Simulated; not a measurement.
## AlCo (Pm-3m) under uniaxial strain along [001]

Aim: how do the optical modes of AlCo (Pm-3m) shift and split under this strain?

Calculated with an electronic-structure code; DFT LDA, scalar-relativistic, plane waves, PAW; PAW set soft_1.

## Step 1: The starting structure

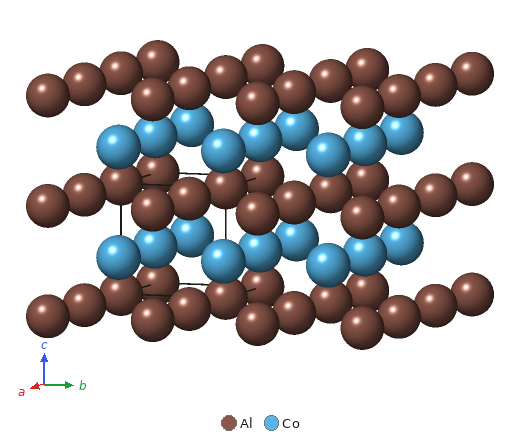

The cell as given, slightly off an axis (aluminium brown, cobalt blue). 3×3×2 cells are drawn. Some periodic images of atoms are drawn too.

## Step 2: Bringing the structure to rest

The cell and atoms are relaxed, since residual forces and stress would shift the frequencies.

Input file input.yaml:

```yaml
crystal:
  lattice:
    - [2.81940321, 0.0, 0.0]
    - [0.0, 2.81940321, 0.0]
    - [0.0, 0.0, 2.81940321]
  atoms:
    - { symbol: Al, position: [0.0, 0.0, 0.0] }
    - { symbol: Co, position: [0.5, 0.5, 0.5] }
kpoints:
  mp_grid: { grid: [14, 14, 14] }
hamiltonian:
  xc: lda
  pseudopotentials: { kind: paw, paw: { folder: soft_1 }, xc_functional: pbe }
scf:
  occupations: { method: gaussian, width: 0.1 }
output:
  forces: true
  stress: true
  eigenvalues: true
  write_density: true
  write_potential: true
  elf: true
  volumetric_format: npy
relax:
  adjacent_minimum: "off"
  f_tol: 0.005
  max_steps: 80
  cell: { stress_tol: 0.05 }
```

Run with:

```
> dft run input.yaml --threads 4 --pin off --max-ram 10240MiB --backend cpu --events-out ev --progress --plain --runs-dir out
```

Numbers of over 12 decimals in the logs are rounded to 6 here.

Log:

```text
Engine: dft, aarch64-unknown-linux-gnu
Pseudopotentials: kind: paw
Pseudopotential: Al, paw, valence charge 3, recommended cutoff 420 eV (normal), soft_1/Al.paw
Pseudopotential: Co, paw, valence charge 17, recommended cutoff 420 eV (normal), soft_1/Co.paw
Functional definition: SPW92
  exchange = slater_x
  correlation = pw_c
Crystal: 2 atoms, lattice volume = 22.412 Å³
Basis set: ecut = 420 eV, 461 PW (Γ)
Bands: 14, of which v1, the nominal top of the filled ones, is band 10 counted from 1 (9 counted from 0)
Symmetry: 48 space group operations
Space group: Pm-3m (ITA 221), of the structure as read, at distance tolerance 2.8e-5 Å
k-points: 120 of 2744
Non-local potential: Al, projectors of the file, l = 0: 2, l = 1: 2, l = 2: 1
Non-local potential: Co, projectors of the file, l = 0: 3, l = 1: 2, l = 2: 3, l = 3: 1
PAW form: soft (Blöchl's): semilocal exchange-correlation on the pseudo side does not see the compensation charge
PAW frozen core: Al, regenerated for the run's functional, and the local potential with it (the file was generated under x = pbe(κ = 0.804, μ = 0.219515), c = pbe(β = 0.066725))
PAW frozen core: Co, regenerated for the run's functional, and the local potential with it (the file was generated under x = pbe(κ = 0.804, μ = 0.219515), c = pbe(β = 0.066725))
PAW one-centre angular grid: Al, 110 points (default); XC on 64 Gauss nodes
PAW one-centre angular grid: Co, 590 points (default); XC on 64 Gauss nodes
Initial density: superposition of atomic densities (chi_scale 0.1, normalization cell, long waves kept (reshape's long-wave potential 0.00 eV rms))
Initial wavefunctions: pseudopotential atomic-orbital guess
Functional: x = slater, c = lda
SCF iter   1: F=—  HF=-5577.255179 eV  |F-HF|=—  |Δ(HF+E_count)|=         —  Δρ=7.40e-2  dr2=1.09e0  ethr=3.10e-3  ⟨swp⟩=4.1  Hψ=7760  notcnv=0
preconditioner: auto → none  [metal: Δε(μ)=0.064 eV  Ē_g=8.739 eV  σ=0.100 eV  W_gap=0.34  n_scr=6 (ndim 8)  ℏωp=27.2 eV  f_vac=0.000  D(μ)=0.67/eV (n_scr^D=6)  sad-step TF]
SCF iter   2: F=—  HF=-5577.217112 eV  |F-HF|=—  |Δ(HF+E_count)|=   3.81e-2  Δρ=8.07e-2  dr2=1.30e0  ethr=3.10e-3  ⟨swp⟩=1.0  Hψ=2643  notcnv=0
SCF iter   3: F=—  HF=-5577.003585 eV  |F-HF|=—  |Δ(HF+E_count)|=   2.14e-1  Δρ=1.52e-2  dr2=4.54e-2  ethr=3.10e-3  ⟨swp⟩=2.5  Hψ=2603  notcnv=0
SCF iter   4: F=—  HF=-5576.994832 eV  |F-HF|=—  |Δ(HF+E_count)|=   8.75e-3  Δρ=4.02e-3  dr2=2.88e-3  ethr=2.27e-4  ⟨swp⟩=1.2  Hψ=2591  notcnv=0  defer=8
SCF iter   5: F=—  HF=-5576.994220 eV  |F-HF|=—  |Δ(HF+E_count)|=   6.12e-4  Δρ=3.02e-4  dr2=2.13e-5  ethr=1.44e-5  ⟨swp⟩=1.7  Hψ=2010  notcnv=0  defer=8
SCF iter   6: F=—  HF=-5576.994206 eV  |F-HF|=—  |Δ(HF+E_count)|=   1.37e-5  Δρ=2.06e-5  dr2=4.89e-8  ethr=5.00e-10  ⟨swp⟩=7.4  Hψ=12468  notcnv=0
SCF iter   7: F=-5576.994206 eV  HF=-5576.994206 eV  |F-HF|=2.57e-9  |Δ(HF+E_count)|=   4.98e-8  Δρ=4.09e-6  dr2=2.21e-9  ethr=2.44e-10  ⟨swp⟩=6.4  Hψ=8182  notcnv=0
SCF 1 converged in 7 iterations: F = -5576.994206 eV  dr2 = 2.21e-9
  greatest PAW one-centre occupation: 1.001 electrons in one spin orbital (limit 2), on the Co atom at site 1 (counted from 0), in its partial waves of l = 1
relax step   1: F+E_penalty+E_count = -5576.99420601 eV  Δ(F+E_penalty+E_count) = +0.000e0 eV  max|allowed force component| = 3.037e-29 eV/Å  Δτ_max = 0.0000 Å  P = -5.424 GPa  Ω = 22.412 Å³  (7 SCF iters, dr2 threshold 1.00e-7 eV, accepted)
Crystal: 2 atoms, lattice volume = 22.068 Å³
Basis set: ecut = 420 eV, 437 PW (Γ)
Initial density: handed on by an earlier stage of this run
Initial wavefunctions: those handed on with the density
iter 1 solved again at ethr=1.78e-6 eV; its pass at ethr=3.10e-3 eV (dr2=3.55e-4 eV) is discarded
SCF iter   1: F=—  HF=-5577.002968 eV  |F-HF|=—  |Δ(HF+E_count)|=         —  Δρ=1.43e-3  dr2=3.00e-4  ethr=1.78e-6  ⟨swp⟩=1.1  Hψ=9980  notcnv=0
preconditioner: auto → none  [metal: Δε(μ)=0.080 eV  Ē_g=8.612 eV  σ=0.100 eV  W_gap=0.40  n_scr=6 (ndim 8)  ℏωp=27.4 eV  f_vac=0.000  D(μ)=0.62/eV (n_scr^D=6)]
SCF iter   2: F=—  HF=-5577.002883 eV  |F-HF|=—  |Δ(HF+E_count)|=   8.50e-5  Δρ=3.52e-4  dr2=1.62e-5  ethr=1.50e-6  ⟨swp⟩=1.1  Hψ=1738  notcnv=0
SCF iter   3: F=—  HF=-5577.002865 eV  |F-HF|=—  |Δ(HF+E_count)|=   1.79e-5  Δρ=6.68e-5  dr2=5.45e-7  ethr=8.10e-8  ⟨swp⟩=2.3  Hψ=2373  notcnv=0
iter 4 did not close the SCF: its close was put off for the readings that it lacked (scf_convergence_deferred on its scf_iter line)
SCF iter   4: F=-5577.002865 eV  HF=-5577.002865 eV  |F-HF|=6.35e-8  |Δ(HF+E_count)|=   3.72e-7  Δρ=3.00e-5  dr2=1.08e-7  ethr=2.73e-9  ⟨swp⟩=2.0  Hψ=2814  notcnv=0
iter 5 did not close the SCF: its close was put off for the readings that it lacked (scf_convergence_deferred on its scf_iter line)
SCF iter   5: F=-5577.002865 eV  HF=-5577.002865 eV  |F-HF|=4.55e-12  |Δ(HF+E_count)|=   7.33e-9  Δρ=6.00e-7  dr2=3.57e-11  ethr=5.40e-10  ⟨swp⟩=1.3  Hψ=1830  notcnv=0
SCF iter   6: F=-5577.002865 eV  HF=-5577.002865 eV  |F-HF|=0.00e0  |Δ(HF+E_count)|=  1.82e-12  Δρ=1.02e-7  dr2=9.86e-13  ethr=1.00e-12  ⟨swp⟩=3.8  Hψ=7742  notcnv=0
SCF 2 converged in 6 iterations: F = -5577.002865 eV  dr2 = 9.86e-13
relax step   2: F+E_penalty+E_count = -5577.00286466 eV  Δ(F+E_penalty+E_count) = -8.659e-3 eV  max|allowed force component| = 1.242e-29 eV/Å  Δτ_max = 0.0000 Å  P = -2.468 GPa  Ω = 22.068 Å³  energy of the carried Pulay correction = +1.437e-4 eV  (6 SCF iters, dr2 threshold 2.00e-7 eV, accepted)
Crystal: 2 atoms, lattice volume = 21.788 Å³
iter 1 solved again at ethr=1.01e-6 eV; its pass at ethr=3.10e-3 eV (dr2=2.01e-4 eV) is discarded
SCF iter   1: F=—  HF=-5577.005128 eV  |F-HF|=—  |Δ(HF+E_count)|=         —  Δρ=1.18e-3  dr2=2.04e-4  ethr=1.01e-6  ⟨swp⟩=2.0  Hψ=9962  notcnv=0
preconditioner: auto → none  [metal: Δε(μ)=0.082 eV  Ē_g=8.710 eV  σ=0.100 eV  W_gap=0.41  n_scr=6 (ndim 8)  ℏωp=27.6 eV  f_vac=0.000  D(μ)=0.60/eV (n_scr^D=0)]
SCF iter   2: F=—  HF=-5577.005070 eV  |F-HF|=—  |Δ(HF+E_count)|=   5.83e-5  Δρ=2.96e-4  dr2=1.14e-5  ethr=1.01e-6  ⟨swp⟩=1.1  Hψ=1747  notcnv=0
SCF iter   3: F=—  HF=-5577.005057 eV  |F-HF|=—  |Δ(HF+E_count)|=   1.31e-5  Δρ=5.46e-5  dr2=3.56e-7  ethr=5.70e-8  ⟨swp⟩=2.3  Hψ=2368  notcnv=0
iter 4 did not close the SCF: its close was put off for the readings that it lacked (scf_convergence_deferred on its scf_iter line)
SCF iter   4: F=-5577.005057 eV  HF=-5577.005057 eV  |F-HF|=4.41e-8  |Δ(HF+E_count)|=   2.23e-7  Δρ=2.51e-5  dr2=7.43e-8  ethr=1.78e-9  ⟨swp⟩=2.0  Hψ=2851  notcnv=0
iter 5 did not close the SCF: its close was put off for the readings that it lacked (scf_convergence_deferred on its scf_iter line)
SCF iter   5: F=-5577.005057 eV  HF=-5577.005057 eV  |F-HF|=6.37e-12  |Δ(HF+E_count)|=   5.30e-9  Δρ=3.33e-7  dr2=9.77e-12  ethr=3.72e-10  ⟨swp⟩=1.4  Hψ=1885  notcnv=0
SCF iter   6: F=-5577.005057 eV  HF=-5577.005057 eV  |F-HF|=9.09e-13  |Δ(HF+E_count)|=  2.18e-11  Δρ=5.46e-8  dr2=2.63e-13  ethr=1.00e-12  ⟨swp⟩=3.9  Hψ=7410  notcnv=0
SCF 3 converged in 6 iterations: F = -5577.005057 eV  dr2 = 2.63e-13
  greatest PAW one-centre occupation: 1.002 electrons in one spin orbital (limit 2), on the Co atom at site 1 (counted from 0), in its partial waves of l = 1
relax step   3: F+E_penalty+E_count = -5577.00505673 eV  Δ(F+E_penalty+E_count) = -2.192e-3 eV  max|allowed force component| = 4.257e-30 eV/Å  Δτ_max = 0.0000 Å  P = +0.118 GPa  Ω = 21.788 Å³  energy of the carried Pulay correction = +2.619e-4 eV  (6 SCF iters, dr2 threshold 2.00e-7 eV, accepted)
[...]
relax step   4: F+E_penalty+E_count = -5577.00505590 eV  Δ(F+E_penalty+E_count) = +8.346e-7 eV  max|allowed force component| = 3.944e-30 eV/Å  Δτ_max = 0.0000 Å  P = -0.002 GPa  Ω = 21.801 Å³  energy of the carried Pulay correction = +2.566e-4 eV  (6 SCF iters, accepted)
Initial wavefunctions: pseudopotential atomic-orbital guess (no wavefunctions were taken with the density)
iter 1 solved again at ethr=1.79e-8 eV; its pass at ethr=3.10e-3 eV (dr2=3.59e-6 eV) is discarded
SCF iter   1: F=—  HF=-5577.004829 eV  |F-HF|=—  |Δ(HF+E_count)|=         —  Δρ=3.56e-5  dr2=3.60e-8  ethr=1.79e-8  ⟨swp⟩=3.0  Hψ=12700  notcnv=0
SCF iter   2: F=—  HF=-5577.004830 eV  |F-HF|=—  |Δ(HF+E_count)|=   1.25e-6  Δρ=1.62e-5  dr2=6.28e-9  ethr=1.80e-10  ⟨swp⟩=2.3  Hψ=2653  notcnv=0
SCF iter   3: F=—  HF=-5577.004830 eV  |F-HF|=—  |Δ(HF+E_count)|=   8.83e-9  Δρ=3.16e-6  dr2=6.00e-10  ethr=3.14e-11  ⟨swp⟩=1.0  Hψ=1680  notcnv=0
iter 4 did not close the SCF: its close was put off for the readings that it lacked (scf_convergence_deferred on its scf_iter line)
SCF iter   4: F=-5577.004830 eV  HF=-5577.004830 eV  |F-HF|=5.46e-12  |Δ(HF+E_count)|=  1.10e-10  Δρ=2.31e-7  dr2=6.86e-12  ethr=3.00e-12  ⟨swp⟩=2.0  Hψ=2258  notcnv=0
iter 5 did not close the SCF: its close was put off for the readings that it lacked (scf_convergence_deferred on its scf_iter line)
SCF iter   5: F=-5577.004830 eV  HF=-5577.004830 eV  |F-HF|=9.09e-13  |Δ(HF+E_count)|=    0.00e0  Δρ=6.14e-9  dr2=2.05e-15  ethr=1.00e-12  ⟨swp⟩=1.0  Hψ=1680  notcnv=0
iter 6 did not close the SCF: its close was put off for the readings that it lacked (scf_convergence_deferred on its scf_iter line)
SCF iter   6: F=-5577.004830 eV  HF=-5577.004830 eV  |F-HF|=1.82e-12  |Δ(HF+E_count)|=  1.82e-12  Δρ=7.41e-10  dr2=1.05e-16  ethr=1.00e-12  ⟨swp⟩=1.0  Hψ=1680  notcnv=0
iter 7 did not close the SCF: its close was put off for the readings that it lacked (scf_convergence_deferred on its scf_iter line)
SCF iter   7: F=-5577.004830 eV  HF=-5577.004830 eV  |F-HF|=0.00e0  |Δ(HF+E_count)|=  1.82e-12  Δρ=4.77e-10  dr2=3.15e-17  ethr=1.00e-12  ⟨swp⟩=1.0  Hψ=1680  notcnv=0
SCF iter   8: F=-5577.004830 eV  HF=-5577.004830 eV  |F-HF|=1.82e-12  |Δ(HF+E_count)|=    0.00e0  Δρ=1.48e-10  dr2=2.95e-18  ethr=1.00e-12  ⟨swp⟩=1.4  Hψ=4086  notcnv=0
SCF 5 converged in 8 iterations: F = -5577.004830 eV  dr2 = 2.95e-18
relax step   5: F+E_penalty+E_count = -5577.00482989 eV  Δ(F+E_penalty+E_count) = +2.260e-4 eV  max|allowed force component| = 5.259e-30 eV/Å  Δτ_max = 0.0000 Å  P = -0.015 GPa  Ω = 21.801 Å³  stress off target by 1.51e-2 GPa  SCF on the basis re-selected at this cell (its energy is not comparable with the rows above)  (8 SCF iters)
basis re-selected at this cell: Δ(F+E_penalty+E_count) = +2.260e-4 eV, ΔP = -0.013 GPa vs the last step (what re-selecting the basis moved, of the pressure what is left beyond the Pulay correction that the steps carried, after the strain that the cell walked since its last selection, with what the two solves' SCF thresholds leave and, on support functions, any second-order correction that the steps lacked; it is no m [...]
SCF converged after 8 iterations
Free energy (F): -5577.004830 eV
Harris-Foulkes:  -5577.004830 eV  (|F-HF|=1.82e-12)
Internal energy: -5577.001838 eV  (E = F + TS)
E sigma→0 (E₀):  -5577.003334 eV
Entropy (-TS):   -0.002992 eV (-1.496 meV/atom)
Fermi energy:    15.200696 eV
--- Per-component energies (eV) ---
  E_band       = -268.548143
  E_kinetic    = 324.806637
  E_local      = -3423.717579  (includes V_loc(G=0)·N_el)
  E_nonlocal   = 453.783121
  E_hartree    = 1549.069762
  E_xc         = -132.470001
  E_vxc        = -152.299938  (∫ρ·V_xc dr)
  E_paw        = -1958.991086  (= ΣΔE_a)
  E_vpaw       = -569.259873  (= ΣTr[D̂ρ^β])
  E_aug_tail   = -0.000035  (compensation charges beyond the density's cutoff)
  E_ewald      = -2389.956625
  E_core_change = 0.473968  (= ΣΔE_core)
  E_smearing   = -0.002992  (= −TS)
  E_closure    = 0.000000  (closes the sum)
  Σ components = -5577.004830   (vs F -5577.004830, Δ=0.00e0)
--- Forces (eV/Å), atoms counted from 1 ---
  atom   1  Al    -0.00000000     0.00000000     0.00000000
  atom   2  Co    -0.00000000     0.00000000     0.00000000
  max |Σ_I F_I| component: 1.47e-29 eV/Å
--- Stress (GPa, compression-positive) ---
       -0.015065       0.000000       0.000000
        0.000000      -0.015065       0.000000
        0.000000       0.000000      -0.015065
  P = ⅓ Tr σ = -0.0151 GPa (-0.151 kbar)
--- Band table (eV; the first three rows and the last of 120) ---
  k-point 0: bands = [... 6 lower, 11.9116, 14.3150, 14.3150, 14.3150, 21.4217, 21.4217, 21.4217, 24.2158]
  k-point 1: bands = [... 6 lower, 11.9407, 14.2575, 14.2575, 14.3212, 20.4775, 21.5627, 21.5627, 24.1954]
  k-point 2: bands = [... 6 lower, 12.0233, 14.1040, 14.1040, 14.3387, 18.9048, 21.9677, 21.9677, 24.1357]
  k-point 119: bands = [... 6 lower, 10.9860, 14.9474, 14.9474, 17.5805, 17.5805, 17.5805, 19.7673, 20.9349]
--- Relaxed structure (4 steps of the walk, 4 accepted, 1 SCFs on fresh bases) ---
  F+E_penalty+E_count = -5577.00482989 eV   max|allowed force component| = 5.259e-30 eV/Å   (the final SCF, on the basis selected at the relaxed cell)
  cell:  # Å, volume = 21.8008 Å³
    - [2.793558, 0, 0]
    - [0, 2.793558, 0]
    - [0, 0, 2.793558]
  atoms:
    - { symbol: Al, position: [0, 0, 0] }
    - { symbol: Co, position: [0.500000, 0.500000, 0.500000] }
```

The job ended after 3 s (4 threads of Arm Neoverse V2, shared host; peak memory 0.33 GiB; 10 s of CPU time).

This run has no spin polarisation, although Co can carry a moment.

Relaxation path:

```tsv
step	energy less that of the first step (eV)	largest force component (eV/Å)	pressure (GPa)	volume (Å³)
1	0.0000	0.0000	-5.42	22.41
2	-0.0087	0.0000	-2.47	22.07
3	-0.0109	0.0000	0.12	21.79
4	-0.0108	0.0000	0.00	21.80
5*	-0.0106	0.0000	-0.02	21.80
```

Relaxation steps marked * repeat the geometry before them on a plane-wave basis chosen anew for their cell, so energy and pressure can jump there.

Forces are held to the 48 operations that the run works with; a distortion that breaks them can't arise in this run.

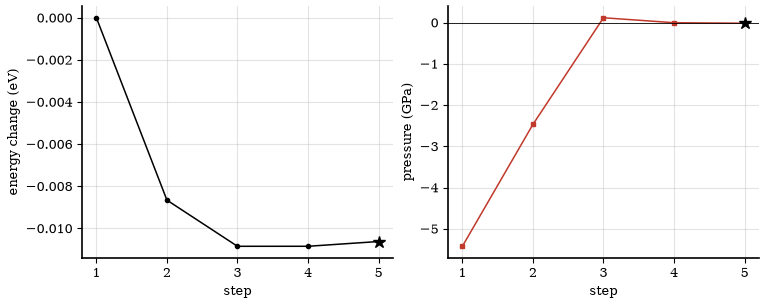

Energy and pressure along the relaxation. Stars mark steps on a basis chosen anew.

```tsv
conventional cell, symmetrised	before	after	change
a (Å)	2.819	2.794	-0.9 %
b (Å)	2.819	2.794	-0.9 %
c (Å)	2.819	2.794	-0.9 %
volume (Å³/atom)	11.21	10.90	-2.7 %
```

The relaxed structure:

```cif
data_structure
_symmetry_space_group_name_H-M 'P 1'
_symmetry_Int_Tables_number 1
_cell_length_a 2.7936
_cell_length_b 2.7936
_cell_length_c 2.7936
_cell_angle_alpha 90.000
_cell_angle_beta 90.000
_cell_angle_gamma 90.000
_cell_volume 21.80
loop_
_atom_site_label
_atom_site_type_symbol
_atom_site_fract_x
_atom_site_fract_y
_atom_site_fract_z
_atom_site_occupancy
Al1 Al 0.00000 0.00000 0.00000 1
Co2 Co 0.50000 0.50000 0.50000 1
```

This step gave:

| Item | Value |
| --- | --- |
| pressure | -0.01506 GPa |
| volume per atom | 10.90 Å³ |
| gap on the k-mesh | 0 eV |

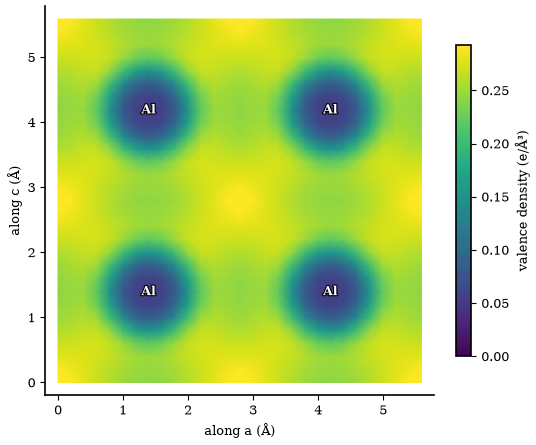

Valence density in the ac plane at fractional y = 0.000, with atoms of Al within 0.2 Å of it. It is the smooth field of the valence electrons, not physical close to the nuclei. The map starts off the cell's origin, so that atoms lie inside it.

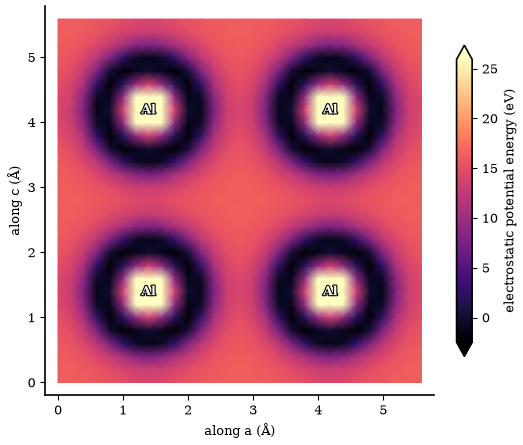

Electrostatic potential energy in the ac plane at fractional y = 0.000, with atoms of Al within 0.2 Å of it. With pseudopotentials it is smooth inside the atoms' cores, unlike the true potential. The map starts off the cell's origin, so that atoms lie inside it.

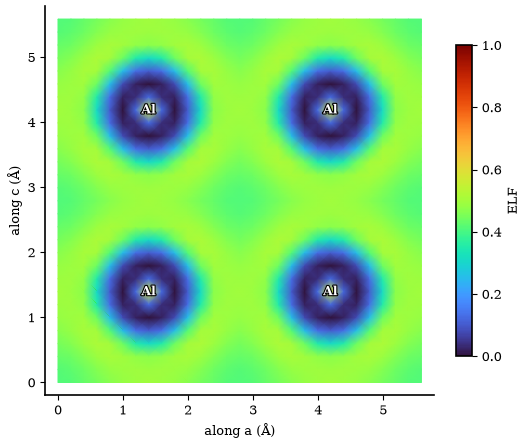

ELF in the ac plane at fractional y = 0.000, with atoms of Al within 0.2 Å of it. It is the smooth field of the valence electrons, not physical close to the nuclei. The map starts off the cell's origin, so that atoms lie inside it.

In this step the volume went from 11.21 to 10.90 Å³/atom.

## Step 3: Tight relaxation

Phonons need small forces and stress, so the relaxation is finished with tight tolerances on 16×16×16 k points.

input.yaml, the sections that differ from step 2:

```yaml
crystal:
  lattice:
    - [2.7935581773, 0.0, 0.0]
    - [0.0, 2.7935581773, 0.0]
    - [0.0, 0.0, 2.7935581773]
  atoms:
    - { symbol: Al, position: [0.0, 0.0, 0.0] }
    - { symbol: Co, position: [0.5, 0.5, 0.5] }
kpoints:
  mp_grid: { grid: [16, 16, 16] }
scf:
  occupations: { method: methfessel_paxton, width: 0.2 }
relax:
  adjacent_minimum: "off"
  f_tol: 0.001
  max_steps: 60
  cell: { stress_tol: 0.01 }
# hamiltonian, output: as in step 2
```

Log:

```text
[...]
Crystal: 2 atoms, lattice volume = 21.801 Å³
Basis set: ecut = 420 eV, 437 PW (Γ)
Bands: 14, of which v1, the nominal top of the filled ones, is band 10 counted from 1 (9 counted from 0)
Symmetry: 48 space group operations
[...]
k-points: 165 of 4096
[...]
k-point 164: bands = [... 6 lower, 10.9884, 14.9497, 14.9497, 17.5848, 17.5848, 17.5848, 19.7739, 20.9398]
--- Relaxed structure (3 steps of the walk, 3 accepted, 1 SCFs on fresh bases) ---
[...]
cell:  # Å, volume = 21.7956 Å³
    - [2.793334, 0, 0]
    - [0, 2.793334, 0]
    - [0, 0.0, 2.793334]
  atoms:
    - { symbol: Al, position: [0, 0, 0] }
    - { symbol: Co, position: [0.5, 0.5, 0.5] }
[key lines of the parts left out:]
SCF converged after 5 iterations
Free energy (F): -5577.001083 eV
Fermi energy:    15.207320 eV
P = ⅓ Tr σ = 0.0003 GPa (0.003 kbar)
```

The job ended after 2.8 s (4 threads; peak memory 0.36 GiB).

Little changed from the start: no atom moved by 0.005 Å and no cell edge by 0.1 %.

This step gave:

* pressure: 3.10e-4 GPa

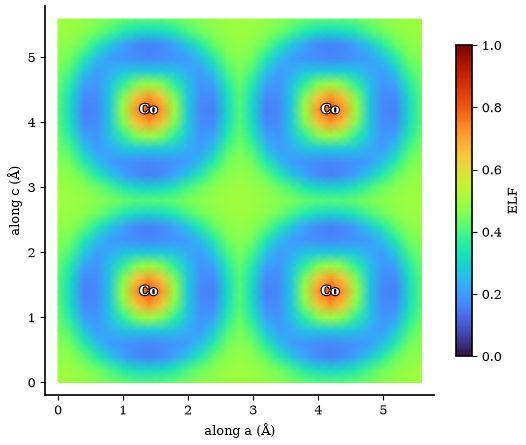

ELF in the ac plane at fractional y = 0.500, with atoms of Co within 0.2 Å of it. It is the smooth field of the valence electrons, not physical close to the nuclei.

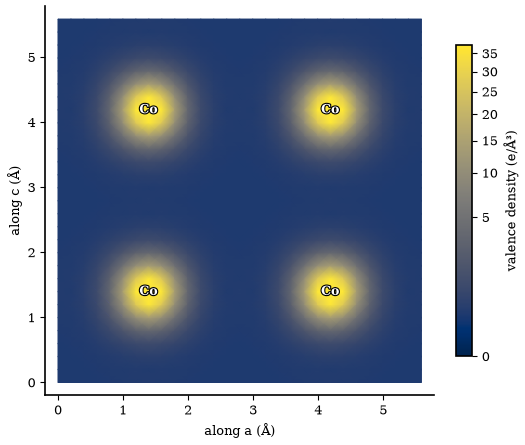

Valence density in the ac plane at fractional y = 0.500, with atoms of Co within 0.2 Å of it. It is the smooth field of the valence electrons, not physical close to the nuclei. The colour scale is stretched toward low values.

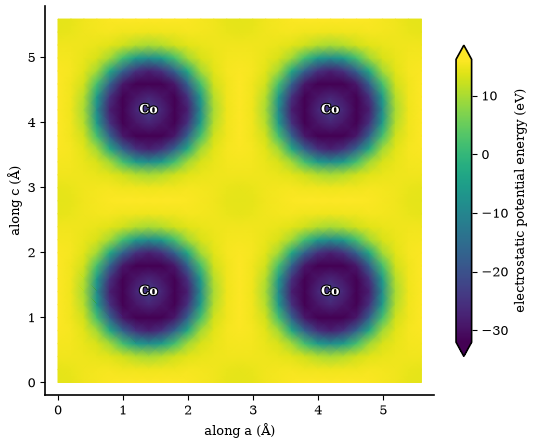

Electrostatic potential energy in the ac plane at fractional y = 0.500, with atoms of Co within 0.2 Å of it. With pseudopotentials it is smooth inside the atoms' cores, unlike the true potential.

The forces vanish by symmetry and the pressure is 0.000 GPa, within the tolerances set. The cell now holds 10.90 Å³/atom.

(Continued in part 2 of 2.)

[Logs are printed without paths, hosts, clocks, repeated set-up lines and the standing remarks that a program may print on its own settings, such as how far it seeks lower states.]

[Hosts, paths, dates, database ids (printed as entryN), source tags and the programs' standing remarks are cut or masked in the printed files.]
